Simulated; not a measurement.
## Ga2O3 (C2/m): given cell or relaxed cell?

Aim: gaps of Ga2O3 (C2/m) at the database cell and after a full relaxation.

Program: an electronic-structure code. Level of theory: r2SCAN, HSE06 and G0W0, plane waves, PAW. Results are calculated unless marked as measured.

**The experiments to reproduce.**

- Gap 5.01 eV: direct optical gap from Tauc plot, film annealed at 700 C; UV-Vis transmission and reflection, Tauc plot; film (80 nm PE-ALD film on sapphire, annealed in O2 at 700 C for 15 min) on sapphire (“Investigation of Ga2O3-Based Deep Ultraviolet Photodetectors Using Plasma-Enhanced Atomic Layer Deposition System”, 2020, pmc:7662978).

- Gap 4.5 eV: optical absorption edge from ellipsometry; spectroscopic ellipsometry; film (oxidised 75 nm GaSe layer, annealed at 800 C in oxygen) on Al2O3 (“Thin Ga2O3 Layers by Thermal Oxidation of van der Waals GaSe Nanostructures for Ultraviolet Photon Sensing”, 2024, pmc:11320379).

- Gap 4.88 eV: optical direct gap from Tauc plot; optical transmission, Tauc plot; film (as-deposited 50 nm PLD film, (-201) oriented) on c-plane sapphire (“beta-phase (AlxGa1-x)2O3 thin film with Al composition more than 70%”, 2020, arxiv:2005.05799).

- Gap 5.135 eV: direct optical gap from Tauc plot, annealed film; UV-Vis absorption, Tauc plot; 300 K; film (RF sputtered on (0001) sapphire, annealed in air at 800 C, about 123 nm thick) (“High-Performance Deep Ultraviolet Photodetector Based on NiO/β-Ga2O3 Heterojunction”, 2020, pmc:7036083).

- Gap 4.65 eV: direct optical gap from Tauc extrapolation, as-deposited; optical transmittance, Tauc plot; film (polycrystalline sputtered film, about 164 nm, on sapphire, not annealed) on Al2O3 (0006) (“Effects of Post Annealing on Electrical Performance of Polycrystalline Ga2O3 Photodetector on Sapphire”, 2020, pmc:7206477).

This is a selection; 6 further reports are not listed.

Most raw output is cut from this account.

**1. Set-up**

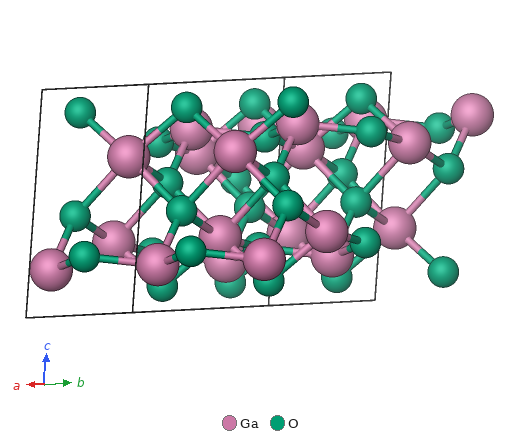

The cell as given, slightly off an axis (gallium pink, oxygen teal). 1×2×1 cells are drawn. This picture shows the conventional cell, with its axes. Some periodic images of atoms are drawn too.

The cell and positions come from the Crystallography Open Database and are kept as given unless a step says otherwise. The default PAW set here is soft_2. Its files were made with PBE.

**2. r2SCAN bands at the given cell**

Levels along a band path, at the cheap level, show where the edges lie and whether the meshes to come will hold them.

This step: DFT, r2SCAN, plane waves, PAW.

File input.yaml:

```yaml
crystal:
  lattice:
    - [6.107, -1.51855, 0.0]
    - [6.107, 1.51855, 0.0]
    - [-1.3859888959, 0.0, 5.630008738]
  atoms:
    - { symbol: Ga, position: [0.0905, 0.0905, 0.7946] }
    - { symbol: Ga, position: [0.9095, 0.9095, 0.2054] }
    - { symbol: Ga, position: [0.65866, 0.65866, 0.31402] }
    - { symbol: Ga, position: [0.34134, 0.34134, 0.68598] }
    - { symbol: O, position: [0.1645, 0.1645, 0.1098] }
    - { symbol: O, position: [0.8355, 0.8355, 0.8902] }
    - { symbol: O, position: [0.1733, 0.1733, 0.5632] }
    - { symbol: O, position: [0.8267, 0.8267, 0.4368] }
    - { symbol: O, position: [0.4959, 0.4959, 0.2566] }
    - { symbol: O, position: [0.5041, 0.5041, 0.7434] }
kpoints:
  mp_grid: { grid: [8, 8, 4] }
  band_path:
    path:
      - [[0.0, 0.0, 0.0], [-0.2663944, 0.2663944, 0.0]]
      - [[-0.7336056, -0.2663944, 0.0], [-0.5, -0.5, 0.0], [0.0, 0.0, 0.0], [-0.5, -0.5, 0.5], [-0.74186107, -0.25813893, 0.5]]
      - [[-0.25813893, 0.25813893, 0.5], [0.0, 0.0, 0.5], [0.0, 0.0, 0.0]]
      - [[-0.5, 0.0, 0.5], [0.0, 0.0, 0.0], [-0.5, 0.0, 0.0]]
    npoints: 10
hamiltonian:
  xc: r2scan
scf:
  occupations: { method: fermi_dirac, width: 0.02 }
  n_extra_bands: 7
output:
  eigenvalues: true
  forces: true
  stress: true
  write_density: true
  write_potential: true
  elf: true
  volumetric_format: npy
```

Started as:

```bash
dft run input.yaml --threads 3 --pin off --max-ram 92160MiB --backend cuda --events-out ev --progress --plain --runs-dir out --devices 1 --max-vram 13GiB
```

Run time: 28 s. Hardware: 1 × NVIDIA H100 80GB HBM3 (shared by 6 runs) with 3 threads of AMD EPYC 7R13 (Zen 3), shared host; peak memory 1.2 GiB; 49 s of CPU time.

Numbers from this step:

- pressure: 1.257 GPa
- filled bands: 44
- gap: 3.085 eV
- valence top at: k = (-0.548, -0.452, 0.500)
- conduction bottom at: Γ
- least direct gap: 3.115 eV

The gap is indirect, with the least direct gap 0.03 eV higher.

**3. Relaxing cell and ions**

A relaxation at this level of theory: leftover forces would pass straight into the levels.

input.yaml, the sections that differ from step 2:

```yaml
kpoints:
  mp_grid: { grid: [8, 8, 4] }
scf:
  occupations: { method: fermi_dirac, width: 0.02 }
relax:
  f_tol: 0.01
  max_steps: 60
  cell: {}
# crystal, hamiltonian: as in step 2
# output: removed
```

Elapsed: 24 s, on 1 × NVIDIA H100 80GB HBM3 (shared by 6 runs) with 3 threads; peak memory 1 GiB; 37 s of CPU time.

Step by step:

```csv
step,energy less that of the first step (eV),largest force component (eV/Å),pressure (GPa),volume (Å³)
1,0.0000,0.1101,1.26,104.42
2,-0.0026,0.0432,0.47,104.83
3,-0.0030,0.0200,0.00,105.06
4,-0.0031,0.0083,-0.03,105.06
5*,-0.0036,0.0083,-0.03,105.06
```

Relaxation steps marked * repeat the geometry before them on a plane-wave basis chosen anew for their cell, so energy and pressure can jump there.

Forces are held to the 4 operations that the run works with; a distortion that breaks them can't arise in this run.

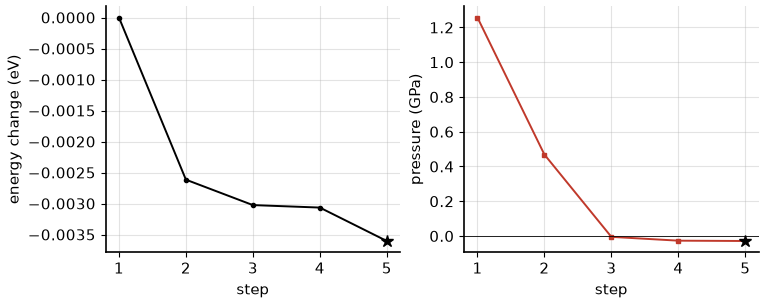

Energy and pressure along the relaxation. Stars mark steps on a basis chosen anew.

```
     cell as run  before   after  change
           a (Å)   6.293   6.313  +0.3 %
           b (Å)   6.293   6.313  +0.3 %
           c (Å)   5.798   5.809  +0.2 %
           α (°)  103.41  103.40  -0.0 %
           β (°)  103.41  103.40  -0.0 %
           γ (°)   27.93   27.86  -0.2 %
volume (Å³/atom)   10.44   10.51  +0.6 %
```

**4. r2SCAN at the relaxed cell**

File input.yaml:

```yaml
crystal:
  lattice:
    - [6.1277229278, -1.5198155994, 0.001877649]
    - [6.1277229278, 1.5198155994, 0.001877649]
    - [-1.3889609882, 0.0, 5.6402654905]
  atoms:
    - { symbol: Ga, position: [0.0904652023, 0.0904652023, 0.7946077346] }
    - { symbol: Ga, position: [0.9095347977, 0.9095347977, 0.2053922654] }
    - { symbol: Ga, position: [0.6587867822, 0.6587867822, 0.314289123] }
    - { symbol: Ga, position: [0.3412132178, 0.3412132178, 0.685710877] }
    - { symbol: O, position: [0.1641660412, 0.1641660412, 0.109080794] }
    - { symbol: O, position: [0.8358339588, 0.8358339588, 0.890919206] }
    - { symbol: O, position: [0.1733518831, 0.1733518831, 0.5635267302] }
    - { symbol: O, position: [0.8266481169, 0.8266481169, 0.4364732698] }
    - { symbol: O, position: [0.4962990354, 0.4962990354, 0.2562464097] }
    - { symbol: O, position: [0.5037009646, 0.5037009646, 0.7437535903] }
kpoints:
  mp_grid: { grid: [8, 8, 4] }
  band_path:
    path:
      - [[0.0, 0.0, 0.0], [-0.2663944, 0.2663944, 0.0]]
      - [[-0.7336056, -0.2663944, 0.0], [-0.5, -0.5, 0.0], [0.0, 0.0, 0.0], [-0.5, -0.5, 0.5], [-0.74186107, -0.25813893, 0.5]]
      - [[-0.25813893, 0.25813893, 0.5], [0.0, 0.0, 0.5], [0.0, 0.0, 0.0]]
      - [[-0.5, 0.0, 0.5], [0.0, 0.0, 0.0], [-0.5, 0.0, 0.0]]
    npoints: 10
hamiltonian:
  xc: r2scan
scf:
  occupations: { method: fermi_dirac, width: 0.02 }
  n_extra_bands: 7
output:
  eigenvalues: true
  forces: true
  stress: true
  write_density: true
  write_potential: true
  elf: true
  volumetric_format: npy
```

Wall time 12 s (1 × NVIDIA H100 80GB HBM3 (shared by 6 runs) with 3 threads); peak memory 1.3 GiB.

This step gave:

| Item | Value |
| --- | --- |
| pressure | -0.02849 GPa |
| gap | 3.021 eV |
| valence top at | k = (-0.548, -0.452, 0.500) |
| conduction bottom at | Γ |
| least direct gap | 3.051 eV |

The gap is indirect, with the least direct gap 0.03 eV higher.

**5. HSE06 at the relaxed cell**

HSE06 mixes in a quarter of exact exchange at short range. Exchange couples all pairs of k points, which makes a full band path dear, so levels are read on the mesh and at chosen points.

This step: DFT, HSE06, plane waves, PAW.

Changes to input.yaml since step 4:

```diff
@@ -17,14 +17,19 @@
 kpoints:
-  mp_grid: { grid: [8, 8, 4] }
+  mp_grid: { grid: [6, 6, 4] }
   band_path:
     path:
-      - [[0.0, 0.0, 0.0], [-0.2663944, 0.2663944, 0.0]]
-      - [[-0.7336056, -0.2663944, 0.0], [-0.5, -0.5, 0.0], [0.0, 0.0, 0.0], [-0.5, -0.5, 0.5], [-0.74186107, -0.25813893, 0.5]]
-      - [[-0.25813893, 0.25813893, 0.5], [0.0, 0.0, 0.5], [0.0, 0.0, 0.0]]
-      - [[-0.5, 0.0, 0.5], [0.0, 0.0, 0.0], [-0.5, 0.0, 0.0]]
-    npoints: 10
+      - [0.0, 0.0, 0.0]
+      - [-0.2663944, 0.2663944, 0.0]
+      - [-0.7336056, -0.2663944, 0.0]
+      - [-0.5, -0.5, 0.0]
+      - [-0.5, -0.5, 0.5]
+      - [-0.74186107, -0.25813893, 0.5]
+      - [-0.25813893, 0.25813893, 0.5]
+      - [0.0, 0.0, 0.5]
+      - [-0.548372214, -0.451627786, 0.5]
+    npoints: 1
 hamiltonian:
-  xc: r2scan
+  xc: hse06
 scf:
-  occupations: { method: fermi_dirac, width: 0.02 }
+  occupations: { method: fixed }
   n_extra_bands: 7
@@ -32,7 +37 @@
   eigenvalues: true
-  forces: true
-  stress: true
-  write_density: true
-  write_potential: true
-  elf: true
-  volumetric_format: npy
```

Wall time 82 s (1 × NVIDIA H100 80GB HBM3 (shared by 6 runs) with 3 threads); peak memory 2.5 GiB; 2.1 min of CPU time.

Numbers from this step:

```yaml
gap: 4.178 eV
valence_top_at: k = (-0.548, -0.452, 0.500)
conduction_bottom_at: Γ
least_direct_gap: 4.195 eV
```

The gap stands +1.16 eV against r2SCAN.

**6. G0W0 at the relaxed cell**

Now the one-shot GW correction: screening in the RPA, then the self-energy of the levels asked for.

This step: G0W0 on r2SCAN, plane waves, PAW.

Changes to input.yaml since step 5:

```diff
@@ -18,20 +18,11 @@
   mp_grid: { grid: [6, 6, 4] }
-  band_path:
-    path:
-      - [0.0, 0.0, 0.0]
-      - [-0.2663944, 0.2663944, 0.0]
-      - [-0.7336056, -0.2663944, 0.0]
-      - [-0.5, -0.5, 0.0]
-      - [-0.5, -0.5, 0.5]
-      - [-0.74186107, -0.25813893, 0.5]
-      - [-0.25813893, 0.25813893, 0.5]
-      - [0.0, 0.0, 0.5]
-      - [-0.548372214, -0.451627786, 0.5]
-    npoints: 1
 hamiltonian:
-  xc: hse06
+  xc: r2scan
 scf:
   occupations: { method: fixed }
-  n_extra_bands: 7
-output:
-  eigenvalues: true
+gw:
+  n_empty_bands: 267
+  ecut_chi: 108
+  qp_bands: [v3, c3]
+  qp_kpoints: band_edges
+  screening: { model: contour_deformation }
```

Run time: 4.5 min. Hardware: 1 × NVIDIA H100 80GB HBM3 (shared by 6 runs) with 3 threads; peak memory 2.7 GiB.

This step gave:

```
bands summed                                 : 311
RPA ε∞ on this mesh (eigenvalues)            : 3.471, 3.581, 3.600
plane waves in the screening matrix          : 275
G0W0 gap on the mesh                         : 4.489 eV
k of the valence top                         : -0.5, -0.5, -0.5
k of the conduction bottom                   : 0, 0, 0
starting gap on the mesh                     : 3.035 eV
least direct G0W0 gap on the computed points : 4.495 eV
```

The gap on the mesh goes from 3.04 eV to 4.49 eV, a correction of +1.45 eV. Between the two edge states, bare exchange in place of the xc potential would open the gap by 9.76 eV, and correlation takes back 8.30 eV.

**7. G0W0 at the given cell**

File input.yaml:

```yaml
crystal:
  lattice:
    - [6.107, -1.51855, 0.0]
    - [6.107, 1.51855, 0.0]
    - [-1.3859888959, 0.0, 5.630008738]
  atoms:
    - { symbol: Ga, position: [0.0905, 0.0905, 0.7946] }
    - { symbol: Ga, position: [0.9095, 0.9095, 0.2054] }
    - { symbol: Ga, position: [0.65866, 0.65866, 0.31402] }
    - { symbol: Ga, position: [0.34134, 0.34134, 0.68598] }
    - { symbol: O, position: [0.1645, 0.1645, 0.1098] }
    - { symbol: O, position: [0.8355, 0.8355, 0.8902] }
    - { symbol: O, position: [0.1733, 0.1733, 0.5632] }
    - { symbol: O, position: [0.8267, 0.8267, 0.4368] }
    - { symbol: O, position: [0.4959, 0.4959, 0.2566] }
    - { symbol: O, position: [0.5041, 0.5041, 0.7434] }
kpoints:
  mp_grid: { grid: [6, 6, 4] }
hamiltonian:
  xc: r2scan
scf:
  occupations: { method: fixed }
gw:
  n_empty_bands: 266
  ecut_chi: 108
  qp_bands: [v3, c3]
  qp_kpoints: band_edges
  screening: { model: contour_deformation }
```

Run time: 2.6 min. Hardware: 1 × NVIDIA H100 80GB HBM3 (shared by 6 runs) with 3 threads; peak memory 2.7 GiB; 4.4 min of CPU time.

This step gave:

* bands summed: 310
* RPA ε∞ on this mesh (eigenvalues): 3.458, 3.569, 3.589
* plane waves in the screening matrix: 275
* G0W0 gap on the mesh: 4.564 eV
* k of the valence top: -0.5, -0.5, -0.5
* k of the conduction bottom: 0, 0, 0
* starting gap on the mesh: 3.100 eV
* least direct G0W0 gap on the computed points: 4.569 eV

The gap on the mesh goes from 3.10 eV to 4.56 eV, a correction of +1.46 eV. Between the two edge states, bare exchange in place of the xc potential would open the gap by 9.77 eV, and correlation takes back 8.31 eV.

**8. Together**

G0W0 rows are gaps on the mesh, lowered by the amount that the mesh misses the start's edges, a rough step that assumes the same correction there.

```csv
level,given cell (eV),relaxed cell (eV),change (eV)
r2SCAN,3.08,3.02,−0.06
HSE06,-,4.18,-
G0W0@r2SCAN,4.55,4.47,−0.07
```

**9. What came out**

```
volume change             : +0.6 %
r2SCAN, given cell        : 3.08 eV
r2SCAN, relaxed cell      : 3.02 eV
HSE06, relaxed cell       : 4.18 eV
G0W0@r2SCAN, relaxed cell : 4.47 eV
G0W0@r2SCAN, given cell   : 4.55 eV
known limits              : not at the basis limit; no spin-orbit coupling
```

Relaxation changes the volume by +0.6 % and the gap by −0.06 eV (r2SCAN) and −0.07 eV (G0W0@r2SCAN). Against experiment, by G0W0@r2SCAN at the given cell: the gap of 4.55 eV lies +0.05 eV from the measured 4.5 eV (optical, on Al2O3, 2024). An exciton line or allowed optical edge lies below the quasiparticle gap by the binding energy; a forbidden edge can push the onset above it. The calculation has static nuclei and no excitons; a measured gap holds zero-point and thermal motion, which mostly lowers it. Bands and cutoff are finite, so the gap is not at the basis limit. The miss can reach some tenths of an eV and take either sign; the mesh is an error of its own. The many-body steps are scalar-relativistic: spin-orbit coupling is not in them.

[Paths, hosts, dates, memory and timing lines, banners, echoed tables and standing remarks are left out of the program output.]

[Logs are printed without paths, hosts, clocks, repeated set-up lines and the standing remarks that a program may print on its own settings, such as how far it seeks lower states.]

[Runs of the session that timed out or met a known fault of the program may be left out.]

[Cells called generated may have been cut or substituted from an entry of the Crystallography Open Database or the Materials Project.]

[Hosts, paths, dates, database ids (printed as entryN), source tags and the programs' standing remarks are cut or masked in the printed files.]
